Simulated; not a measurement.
# GdLuAl4: geometry relaxation (part 1 of 3)

System: GdLuAl4 (F-43m, 6 atoms in the cell).
Method: DFT PBEsol, scalar-relativistic, plane waves, PAW, spin-polarised.

The structure derives from a Materials Project entry. Figures and captions count atoms from 1; the log counts them from 0 in places.

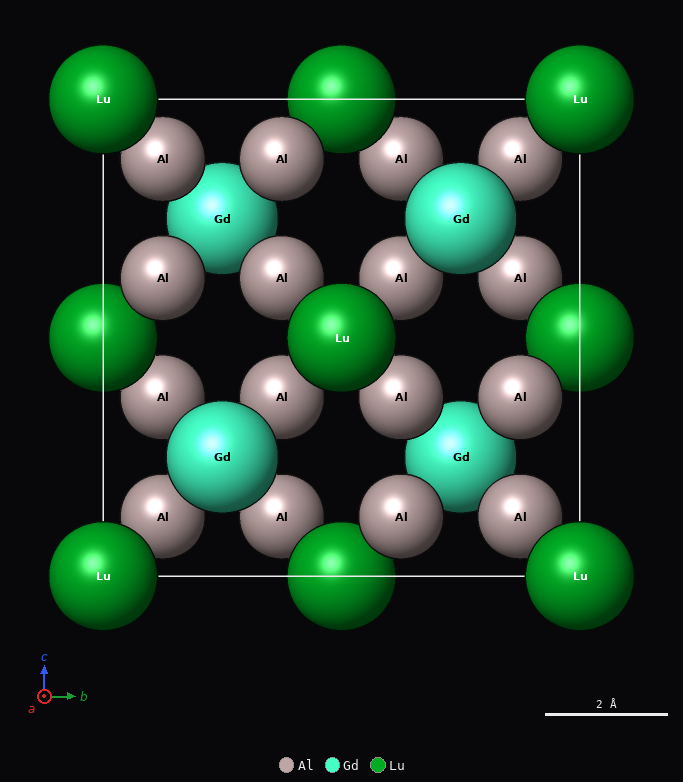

Fig. 1: The input geometry (spheres-only view of the cell 4 times as large as that of the calculation, set on its symmetry axes, along the a axis). An atom can appear more than once, as a periodic image.

### Results in brief

- outcome: converged
- space group (tolerance 0.01 Å): F-43m (216)
- electrons treated: 55
- free energy: −25940.7136 eV
- Fermi energy: 11.250 eV
- gap on the k-point mesh: none (metallic)
- net moment of the cell: 7.66 μB
- integrated absolute moment: 7.74 μB
- pressure: −0.02 GPa
- final volume: 116.54 Å³
- largest force (length of the vector) at the end: under 0.001 eV/Å
- final cell: a = 5.483 Å, b = 5.483 Å, c = 5.483 Å, α = 60.00°, β = 60.00°, γ = 60.00°
- hardware: 8 threads of Arm Neoverse V1, 24 GiB of memory available, shared host
- wall time: 29 s (CPU time 3.7 min)
- peak memory: 0.58 GiB

### Remarks

The electronic state found may not be the lowest one.

### Input file
```yaml
crystal:
  lattice:
    - [0.0, 3.92734033, 3.92734033]
    - [3.92734033, 0.0, 3.92734033]
    - [3.92734033, 3.92734033, 0.0]
  atoms:
    - { symbol: Al, position: [0.62503867, 0.12488399, 0.62503867] }
    - { symbol: Al, position: [0.62503867, 0.62503867, 0.12488399] }
    - { symbol: Al, position: [0.62503867, 0.62503867, 0.62503867] }
    - { symbol: Al, position: [0.12488399, 0.62503867, 0.62503867] }
    - { symbol: Gd, position: [0.25, 0.25, 0.25], spin: 7.86 }
    - { symbol: Lu, position: [0.0, 0.0, 0.0] }
basis:
  ecutwfc: 420
kpoints:
  mp_grid: { grid: [8, 8, 8] }
hamiltonian:
  xc: pbesol
scf:
  occupations: { method: gaussian, width: 0.05 }
  lower_state_search: "off"
output:
  forces: true
  stress: true
  eigenvalues: true
  populations: true
  hubbard: { sites: [{ species: Gd, l: f }] }
  write_density: true
  write_potential: true
  elf: true
  volumetric_format: npy
magnetization:
  spin_polarized: true
relax:
  adjacent_minimum: "off"
  f_tol: 0.005
  max_steps: 80
  cell: { stress_tol: 0.05 }
```

Launch command:
```bash
dft run input.yaml --threads 8 --pin off --max-ram 14336MiB --backend cpu --events-out ev --progress --plain --runs-dir out
```

### Log
```
Gd: projections on atomic orbitals take those of the free atom [Kr 4d10] 4f7 5s2 5p6 5d1 6s2, of charge +0.00 (hamiltonian.pseudopotentials.projection_atoms); the dataset's partial waves leave at most 2.5e-4 of an orbital's norm unspanned inside its sphere
Lu: projections on atomic orbitals take those of the free atom [Kr 4d10] 4f14 5s2 5p6 5d1 6s2, of charge +0.00 (hamiltonian.pseudopotentials.projection_atoms); the dataset's partial waves leave at most 5.1e-5 of an orbital's norm unspanned inside its sphere
Engine: dft, aarch64-unknown-linux-gnu
Pseudopotentials: kind: paw
Pseudopotential: Al, paw, valence charge 3, recommended cutoff 420 eV (normal), Al.paw
Pseudopotential: Gd, paw, valence charge 18, recommended cutoff 420 eV (normal), Gd.paw
Pseudopotential: Lu, paw, valence charge 25, recommended cutoff 420 eV (normal), Lu.paw
Functional definition: PBEsol
  exchange = pbesol_x
  correlation = pbesol_c
Crystal: 6 atoms, lattice volume = 121.151 Å³
Basis set: ecut = 420 eV, 2421 PW (Γ), exchange–correlation on 80×80×80 points (8 copies of the dense FFT grid, shifted against one another)
Bands: 38, of which v1, the nominal top of the filled ones, is band 28 counted from 1 (27 counted from 0)
Symmetry: 24 space group operations
Space group: F-43m (ITA 216), of the structure as read, at distance tolerance 4.9e-5 Å
Magnetic group: BNS 216.74 (UNI 1576), of the structure as read, at distance tolerance 4.9e-5 Å
k-points: 29 of 512 (time reversal used)
Non-local potential: Al, projectors of the file, l = 0: 2, l = 1: 2, l = 2: 1
Non-local potential: Gd, projectors of the file, l = 0: 3, l = 1: 2, l = 2: 2, l = 3: 3
Non-local potential: Lu, projectors of the file, l = 0: 3, l = 1: 2, l = 2: 2, l = 3: 3
PAW form: soft (Blöchl's): semilocal exchange-correlation on the pseudo side does not see the compensation charge
PAW frozen core: Al, regenerated for the run's functional, and the local potential with it (the file was generated under x = pbe(κ = 0.804, μ = 0.2195149727645171), c = pbe(β = 0.06672455060314922))
PAW frozen core: Gd, regenerated for the run's functional, and the local potential with it (the file was generated under x = pbe(κ = 0.804, μ = 0.2195149727645171), c = pbe(β = 0.06672455060314922))
PAW frozen core: Lu, regenerated for the run's functional, and the local potential with it (the file was generated under x = pbe(κ = 0.804, μ = 0.2195149727645171), c = pbe(β = 0.06672455060314922))
PAW one-centre angular grid: Al, 110 points (default); XC on 64 Gauss nodes
PAW one-centre angular grid: Gd, 590 points (default); XC on 64 Gauss nodes
PAW one-centre angular grid: Lu, 590 points (default); XC on 64 Gauss nodes
Initial density: superposition of atomic densities (chi_scale 0.1, normalization cell)
Starting moments: Σ|m| = 7.86 μB on 1 of 6 sites
Initial wavefunctions: pseudopotential atomic-orbital guess
Functional: x = pbesol(κ = 0.804, μ = 0.12345679012345678), c = pbesol(β = 0.046)
SCF iter   1: F=—  HF=-25938.854987 eV  |F-HF|=—  |Δ(HF+E_count)|=         —  Δρ=1.41e-1 (↑1.05e-1 ↓1.41e-1)  dr2=2.82e0  dr2_m=1.65e1  M=7.857 μB ∫|m|=8.015 μB  β_m=1.00  ethr=3.10e-3  ⟨swp⟩=9.3  Hψ=10821  notcnv=0
preconditioner: auto → Kerker (q_TF=auto, 2.392 Å⁻¹)  [metal: Δε(μ)=0.045 eV  Ē_g=7.514 eV  σ=0.050 eV  W_gap=0.47  n_scr=26 (ndim 8)  ℏωp=22.6 eV  f_vac=0.000  D(μ)=2.09/eV (n_scr^D=14)]
spin=Collinear: Kerker preconditioning applied to the charge; magnetization (m = ρ↑ − ρ↓) channel mixes plain (no charge-response kernel on spin).
SCF iter   2: F=—  HF=-25935.800563 eV  |F-HF|=—  |Δ(HF+E_count)|=    3.05e0  Δρ=1.41e-2 (↑1.07e-2 ↓1.41e-2)  dr2=6.78e-1  dr2_m=7.15e-2  M=7.620 μB ∫|m|=7.754 μB  β_m=0.30  ethr=3.10e-3  ⟨swp⟩=3.2  Hψ=5170  notcnv=0  defer=180
SCF iter   3: F=—  HF=-25938.465913 eV  |F-HF|=—  |Δ(HF+E_count)|=    2.67e0  Δρ=1.51e-2 (↑7.02e-3 ↓1.51e-2)  dr2=5.02e-1  dr2_m=6.17e-2  M=7.695 μB ∫|m|=7.826 μB  β_m=0.30  ethr=1.23e-3  ⟨swp⟩=3.0  Hψ=3692  notcnv=0  defer=180
SCF iter   4: F=—  HF=-25939.581995 eV  |F-HF|=—  |Δ(HF+E_count)|=    1.12e0  Δρ=6.95e-3 (↑6.95e-3 ↓5.03e-3)  dr2=2.07e-2  dr2_m=3.60e-2  M=7.679 μB ∫|m|=7.795 μB  β_m=0.30  ethr=9.12e-4  ⟨swp⟩=3.2  Hψ=4745  notcnv=0  defer=178
SCF iter   5: F=—  HF=-25940.134443 eV  |F-HF|=—  |Δ(HF+E_count)|=   5.52e-1  Δρ=5.24e-3 (↑5.24e-3 ↓3.50e-3)  dr2=9.77e-3  dr2_m=1.97e-2  M=7.671 μB ∫|m|=7.781 μB  β_m=0.30  ethr=3.77e-5  ⟨swp⟩=2.7  Hψ=4494  notcnv=0  defer=178
SCF iter   6: F=—  HF=-25940.401966 eV  |F-HF|=—  |Δ(HF+E_count)|=   2.68e-1  Δρ=3.25e-3 (↑3.25e-3 ↓2.62e-3)  dr2=7.82e-4  dr2_m=9.34e-3  M=7.659 μB ∫|m|=7.764 μB  β_m=0.30  ethr=1.78e-5  ⟨swp⟩=2.5  Hψ=4232  notcnv=0  defer=178
SCF iter   7: F=—  HF=-25940.533919 eV  |F-HF|=—  |Δ(HF+E_count)|=   1.32e-1  Δρ=2.34e-3 (↑2.34e-3 ↓2.13e-3)  dr2=4.62e-4  dr2_m=5.44e-3  M=7.655 μB ∫|m|=7.757 μB  β_m=0.30  ethr=1.42e-6  ⟨swp⟩=2.4  Hψ=4051  notcnv=0  defer=178
Mixer restart at iter 7: flushing history
spin-set hold released at iteration 7 (site moments contracting): the magnetisation degrees of freedom join the quasi-Newton model from the next iteration; the mixer history was flushed
SCF iter   8: F=—  HF=-25940.600342 eV  |F-HF|=—  |Δ(HF+E_count)|=   6.64e-2  Δρ=1.75e-3 (↑1.65e-3 ↓1.75e-3)  dr2=5.36e-4  dr2_m=3.15e-3  M=7.652 μB ∫|m|=7.751 μB  β_m=0.65  ethr=8.39e-7  ⟨swp⟩=2.2  Hψ=3954  notcnv=0  defer=178
SCF iter   9: F=—  HF=-25940.668241 eV  |F-HF|=—  |Δ(HF+E_count)|=   6.79e-2  Δρ=3.14e-4 (↑2.81e-4 ↓3.14e-4)  dr2=4.05e-4  dr2_m=1.07e-5  M=7.640 μB ∫|m|=7.731 μB  β_m=0.80  ethr=8.39e-7  ⟨swp⟩=3.2  Hψ=4899  notcnv=0  defer=178
SCF iter  10: F=—  HF=-25940.668238 eV  |F-HF|=—  |Δ(HF+E_count)|=   3.21e-6  Δρ=1.40e-4 (↑1.40e-4 ↓1.33e-4)  dr2=7.77e-5  dr2_m=1.83e-6  M=7.637 μB ∫|m|=7.726 μB  β_m=0.69  ethr=7.37e-7  ⟨swp⟩=2.4  Hψ=4200  notcnv=0  defer=178
SCF iter  11: F=—  HF=-25940.668154 eV  |F-HF|=—  |Δ(HF+E_count)|=   8.44e-5  Δρ=1.11e-4 (↑1.04e-4 ↓1.11e-4)  dr2=3.85e-5  dr2_m=1.90e-6  M=7.636 μB ∫|m|=7.725 μB  β_m=0.56  ethr=1.41e-7  ⟨swp⟩=3.0  Hψ=4226  notcnv=0  defer=178
SCF iter  12: F=—  HF=-25940.668128 eV  |F-HF|=—  |Δ(HF+E_count)|=   2.57e-5  Δρ=5.71e-5 (↑4.41e-5 ↓5.71e-5)  dr2=7.33e-6  dr2_m=9.41e-7  M=7.635 μB ∫|m|=7.723 μB  β_m=0.78  ethr=7.00e-8  ⟨swp⟩=2.1  Hψ=3620  notcnv=0  defer=175
SCF iter  13: F=—  HF=-25940.668132 eV  |F-HF|=—  |Δ(HF+E_count)|=   3.80e-6  Δρ=1.87e-5 (↑1.22e-5 ↓1.87e-5)  dr2=5.10e-7  dr2_m=1.10e-7  M=7.633 μB ∫|m|=7.722 μB  β_m=0.82  ethr=1.33e-8  ⟨swp⟩=2.3  Hψ=3700  notcnv=0  defer=175
SCF iter  14: F=—  HF=-25940.668132 eV  |F-HF|=—  |Δ(HF+E_count)|=   1.00e-7  Δρ=1.23e-5 (↑7.50e-6 ↓1.23e-5)  dr2=4.72e-7  dr2_m=2.54e-8  M=7.633 μB ∫|m|=7.721 μB  β_m=0.64  ethr=9.27e-10  ⟨swp⟩=2.5  Hψ=3754  notcnv=0  defer=175
SCF iter  15: F=-25940.668132 eV  HF=-25940.668132 eV  |F-HF|=3.09e-9  |Δ(HF+E_count)|=   6.83e-8  Δρ=3.16e-6 (↑2.46e-6 ↓3.16e-6)  dr2=1.54e-8  dr2_m=6.05e-9  M=7.633 μB ∫|m|=7.721 μB  ethr=1.82e-10  ⟨swp⟩=19.0  Hψ=21567  notcnv=0
SCF 1 converged in 15 iterations: F = -25940.668132 eV  dr2 = 1.54e-8
  greatest PAW one-centre occupation: 0.998 electrons in one spin orbital (limit 2), on the Gd atom at site 4 (counted from 0), in its partial waves of l = 0
relax step   1: F+E_penalty+E_count = -25940.66813192 eV  Δ(F+E_penalty+E_count) = +0.000e0 eV  max|allowed force component| = 8.750e-3 eV/Å  Δτ_max = 0.0000 Å  P = -3.036 GPa  Ω = 121.151 Å³  (15 SCF iters, dr2 threshold 1.00e-7 eV, accepted)
Crystal: 6 atoms, lattice volume = 114.145 Å³
Basis set: ecut = 420 eV, 2229 PW (Γ), exchange–correlation on 80×80×80 points (8 copies of the dense FFT grid, shifted against one another)
Initial density: handed on by an earlier stage of this run
Starting moments: Σ|m| = 7.86 μB on 1 of 6 sites; this step starts from the density that it was given
Initial wavefunctions: those handed on with the density
iter 1 solved again at ethr=4.01e-5 eV; its pass at ethr=3.10e-3 eV (dr2=2.20e-2 eV) is discarded
SCF iter   1: F=—  HF=-25940.697178 eV  |F-HF|=—  |Δ(HF+E_count)|=         —  Δρ=7.70e-3 (↑3.77e-3 ↓7.70e-3)  dr2=2.28e-2  dr2_m=3.27e-2  M=7.691 μB ∫|m|=7.768 μB  β_m=0.30  ethr=4.01e-5  ⟨swp⟩=2.0  Hψ=14110  notcnv=0
preconditioner: auto → Kerker (q_TF=auto, 2.416 Å⁻¹)  [metal: Δε(μ)=0.033 eV  Ē_g=8.137 eV  σ=0.050 eV  W_gap=0.36  n_scr=26 (ndim 8)  ℏωp=23.3 eV  f_vac=0.000  D(μ)=2.68/eV (n_scr^D=14)]
spin=Collinear: Kerker preconditioning applied to the charge; magnetization (m = ρ↑ − ρ↓) channel mixes plain (no charge-response kernel on spin).
SCF iter   2: F=—  HF=-25940.696920 eV  |F-HF|=—  |Δ(HF+E_count)|=   2.58e-4  Δρ=4.80e-3 (↑3.39e-3 ↓4.80e-3)  dr2=3.51e-3  dr2_m=1.71e-2  M=7.687 μB ∫|m|=7.765 μB  β_m=0.48  ethr=4.01e-5  ⟨swp⟩=2.5  Hψ=3756  notcnv=0
SCF iter   3: F=—  HF=-25940.701699 eV  |F-HF|=—  |Δ(HF+E_count)|=   4.78e-3  Δρ=1.96e-3 (↑1.09e-3 ↓1.96e-3)  dr2=1.47e-3  dr2_m=2.28e-3  M=7.684 μB ∫|m|=7.762 μB  β_m=0.50  ethr=6.38e-6  ⟨swp⟩=2.1  Hψ=3987  notcnv=0
SCF iter   4: F=—  HF=-25940.702330 eV  |F-HF|=—  |Δ(HF+E_count)|=   6.31e-4  Δρ=2.30e-4 (↑1.92e-4 ↓2.30e-4)  dr2=1.33e-4  dr2_m=1.73e-5  M=7.680 μB ∫|m|=7.757 μB  β_m=0.75  ethr=2.67e-6  ⟨swp⟩=2.0  Hψ=3851  notcnv=0
SCF iter   5: F=—  HF=-25940.702456 eV  |F-HF|=—  |Δ(HF+E_count)|=   1.26e-4  Δρ=1.66e-4 (↑1.66e-4 ↓1.34e-4)  dr2=7.25e-5  dr2_m=3.12e-6  M=7.678 μB ∫|m|=7.754 μB  β_m=0.75  ethr=2.42e-7  ⟨swp⟩=2.5  Hψ=3972  notcnv=0
SCF iter   6: F=—  HF=-25940.702364 eV  |F-HF|=—  |Δ(HF+E_count)|=   9.15e-5  Δρ=1.04e-4 (↑2.54e-5 ↓1.04e-4)  dr2=1.12e-5  dr2_m=3.72e-6  M=7.677 μB ∫|m|=7.753 μB  β_m=0.67  ethr=1.32e-7  ⟨swp⟩=2.5  Hψ=4214  notcnv=0
SCF iter   7: F=—  HF=-25940.702364 eV  |F-HF|=—  |Δ(HF+E_count)|=   7.62e-7  Δρ=1.93e-5 (↑1.49e-5 ↓1.93e-5)  dr2=5.27e-7  dr2_m=2.00e-7  M=7.677 μB ∫|m|=7.752 μB  β_m=0.84  ethr=1.09e-9  ⟨swp⟩=13.3  Hψ=21927  notcnv=0
SCF iter   8: F=-25940.702364 eV  HF=-25940.702364 eV  |F-HF|=1.24e-7  |Δ(HF+E_count)|=   5.43e-7  Δρ=6.92e-6 (↑4.29e-6 ↓6.92e-6)  dr2=1.45e-7  dr2_m=7.01e-9  M=7.677 μB ∫|m|=7.752 μB  ethr=9.59e-10  ⟨swp⟩=11.9  Hψ=18704  notcnv=0
SCF 2 converged in 8 iterations: F = -25940.702364 eV  dr2 = 1.45e-7
  Residual-converged pass: ⟨swp⟩=1.0  Hψ=2437  notcnv=0  max |occ|·‖R‖ = 7.0e-9 eV (tolerance 1.0e-8 eV)  dr2=1.45e-7  dr2_m=7.01e-9  dr2_onsite=3.35e-8  max |Δocc| = 1.3e-10
  greatest PAW one-centre occupation: 0.999 electrons in one spin orbital (limit 2), on the Gd atom at site 4 (counted from 0), in its partial waves of l = 0
relax step   2: F+E_penalty+E_count = -25940.70236413 eV  Δ(F+E_penalty+E_count) = -3.423e-2 eV  max|allowed force component| = 3.400e-3 eV/Å  Δτ_max = 0.0011 Å  P = +1.818 GPa  Ω = 114.145 Å³  energy of the carried Pulay correction = +2.323e-3 eV  (8 SCF iters, dr2 threshold 6.00e-7 eV, accepted)
Crystal: 6 atoms, lattice volume = 116.672 Å³
Basis set: ecut = 420 eV, 2277 PW (Γ), exchange–correlation on 80×80×80 points (8 copies of the dense FFT grid, shifted against one another)
iter 1 solved again at ethr=7.31e-6 eV; its pass at ethr=3.10e-3 eV (dr2=4.02e-3 eV) is discarded
SCF iter   1: F=—  HF=-25940.714153 eV  |F-HF|=—  |Δ(HF+E_count)|=         —  Δρ=3.05e-3 (↑1.40e-3 ↓3.05e-3)  dr2=4.23e-3  dr2_m=4.99e-3  M=7.651 μB ∫|m|=7.730 μB  β_m=0.30  ethr=7.31e-6  ⟨swp⟩=2.2  Hψ=13452  notcnv=0
preconditioner: auto → Kerker (q_TF=auto, 2.407 Å⁻¹)  [metal: Δε(μ)=0.036 eV  Ē_g=8.110 eV  σ=0.050 eV  W_gap=0.38  n_scr=26 (ndim 8)  ℏωp=23.1 eV  f_vac=0.000  D(μ)=3.19/eV (n_scr^D=14)]
spin=Collinear: Kerker preconditioning applied to the charge; magnetization (m = ρ↑ − ρ↓) channel mixes plain (no charge-response kernel on spin).
SCF iter   2: F=—  HF=-25940.713990 eV  |F-HF|=—  |Δ(HF+E_count)|=   1.63e-4  Δρ=1.70e-3 (↑1.27e-3 ↓1.70e-3)  dr2=3.86e-4  dr2_m=2.31e-3  M=7.655 μB ∫|m|=7.735 μB  β_m=0.43  ethr=7.31e-6  ⟨swp⟩=2.2  Hψ=3390  notcnv=0
SCF iter   3: F=—  HF=-25940.714608 eV  |F-HF|=—  |Δ(HF+E_count)|=   6.18e-4  Δρ=8.90e-4 (↑5.29e-4 ↓8.90e-4)  dr2=2.53e-4  dr2_m=5.12e-4  M=7.656 μB ∫|m|=7.735 μB  β_m=0.48  ethr=7.01e-7  ⟨swp⟩=2.0  Hψ=3928  notcnv=0
SCF iter   4: F=—  HF=-25940.714773 eV  |F-HF|=—  |Δ(HF+E_count)|=   1.65e-4  Δρ=8.29e-5 (↑8.29e-5 ↓8.03e-5)  dr2=1.64e-5  dr2_m=3.78e-6  M=7.657 μB ∫|m|=7.737 μB  β_m=0.74  ethr=4.60e-7  ⟨swp⟩=2.0  Hψ=3675  notcnv=0
SCF iter   5: F=—  HF=-25940.714790 eV  |F-HF|=—  |Δ(HF+E_count)|=   1.70e-5  Δρ=6.11e-5 (↑4.71e-5 ↓6.11e-5)  dr2=1.23e-5  dr2_m=1.96e-7  M=7.658 μB ∫|m|=7.739 μB  β_m=0.74  ethr=2.98e-8  ⟨swp⟩=2.4  Hψ=3976  notcnv=0
SCF iter   6: F=—  HF=-25940.714781 eV  |F-HF|=—  |Δ(HF+E_count)|=   9.66e-6  Δρ=1.64e-5 (↑1.09e-5 ↓1.64e-5)  dr2=6.50e-7  dr2_m=3.32e-8  M=7.658 μB ∫|m|=7.739 μB  β_m=0.77  ethr=2.24e-8  ⟨swp⟩=2.9  Hψ=3933  notcnv=0
SCF iter   7: F=-25940.714781 eV  HF=-25940.714781 eV  |F-HF|=1.44e-8  |Δ(HF+E_count)|=   1.89e-7  Δρ=3.65e-6 (↑3.65e-6 ↓3.33e-6)  dr2=3.57e-8  dr2_m=4.53e-9  M=7.659 μB ∫|m|=7.739 μB  ethr=1.09e-9  ⟨swp⟩=13.4  Hψ=21021  notcnv=0
SCF 3 converged in 7 iterations: F = -25940.714781 eV  dr2 = 3.57e-8
  Residual-converged pass: ⟨swp⟩=1.1  Hψ=2442  notcnv=0  max |occ|·‖R‖ = 7.0e-9 eV (tolerance 1.0e-8 eV)  dr2=3.57e-8  dr2_m=4.53e-9  dr2_onsite=1.01e-7  max |Δocc| = 1.3e-11
relax step   3: F+E_penalty+E_count = -25940.71478060 eV  Δ(F+E_penalty+E_count) = -1.242e-2 eV  max|allowed force component| = 7.474e-4 eV/Å  Δτ_max = 0.0003 Å  P = -0.101 GPa  Ω = 116.672 Å³  energy of the carried Pulay correction = +1.469e-3 eV  (7 SCF iters, dr2 threshold 6.00e-7 eV, accepted)
Crystal: 6 atoms, lattice volume = 116.536 Å³
iter 1 solved again at ethr=2.99e-8 eV; its pass at ethr=3.10e-3 eV (dr2=1.64e-5 eV) is discarded
SCF iter   1: F=—  HF=-25940.714869 eV  |F-HF|=—  |Δ(HF+E_count)|=         —  Δρ=1.57e-4 (↑7.40e-5 ↓1.57e-4)  dr2=1.04e-5  dr2_m=1.36e-5  M=7.660 μB ∫|m|=7.740 μB  β_m=0.30  ethr=2.99e-8  ⟨swp⟩=2.1  Hψ=11690  notcnv=0
preconditioner: auto → Kerker (q_TF=auto, 2.407 Å⁻¹)  [metal: Δε(μ)=0.033 eV  Ē_g=8.112 eV  σ=0.050 eV  W_gap=0.35  n_scr=26 (ndim 8)  ℏωp=23.1 eV  f_vac=0.000  D(μ)=3.07/eV (n_scr^D=14)]
spin=Collinear: Kerker preconditioning applied to the charge; magnetization (m = ρ↑ − ρ↓) channel mixes plain (no charge-response kernel on spin).
SCF iter   2: F=—  HF=-25940.714868 eV  |F-HF|=—  |Δ(HF+E_count)|=   4.47e-7  Δρ=8.96e-5 (↑6.70e-5 ↓8.96e-5)  dr2=9.53e-7  dr2_m=6.45e-6  M=7.660 μB ∫|m|=7.740 μB  β_m=0.44  ethr=1.89e-8  ⟨swp⟩=1.5  Hψ=2906  notcnv=0
SCF iter   3: F=—  HF=-25940.714870 eV  |F-HF|=—  |Δ(HF+E_count)|=   1.84e-6  Δρ=4.35e-5 (↑2.75e-5 ↓4.35e-5)  dr2=4.76e-7  dr2_m=1.30e-6  M=7.660 μB ∫|m|=7.740 μB  β_m=0.49  ethr=1.73e-9  ⟨swp⟩=2.0  Hψ=3717  notcnv=0
SCF iter   4: F=—  HF=-25940.714871 eV  |F-HF|=—  |Δ(HF+E_count)|=   5.16e-7  Δρ=4.89e-6 (↑4.89e-6 ↓4.74e-6)  dr2=6.23e-8  dr2_m=1.06e-8  M=7.660 μB ∫|m|=7.740 μB  β_m=0.65  ethr=8.65e-10  ⟨swp⟩=2.0  Hψ=3802  notcnv=0
SCF iter   5: F=—  HF=-25940.714871 eV  |F-HF|=—  |Δ(HF+E_count)|=   3.72e-8  Δρ=3.31e-6 (↑3.13e-6 ↓3.31e-6)  dr2=4.05e-8  dr2_m=1.54e-9  M=7.660 μB ∫|m|=7.740 μB  β_m=0.60  ethr=4.66e-11  ⟨swp⟩=11.6  Hψ=17545  notcnv=0
SCF iter   6: F=-25940.714871 eV  HF=-25940.714871 eV  |F-HF|=1.64e-10  |Δ(HF+E_count)|=   2.54e-8  Δρ=5.90e-7 (↑5.90e-7 ↓3.13e-7)  dr2=4.48e-10  dr2_m=9.23e-11  M=7.660 μB ∫|m|=7.740 μB  ethr=4.66e-11  ⟨swp⟩=7.9  Hψ=16010  notcnv=0
SCF 4 converged in 6 iterations: F = -25940.714871 eV  dr2 = 4.48e-10
```
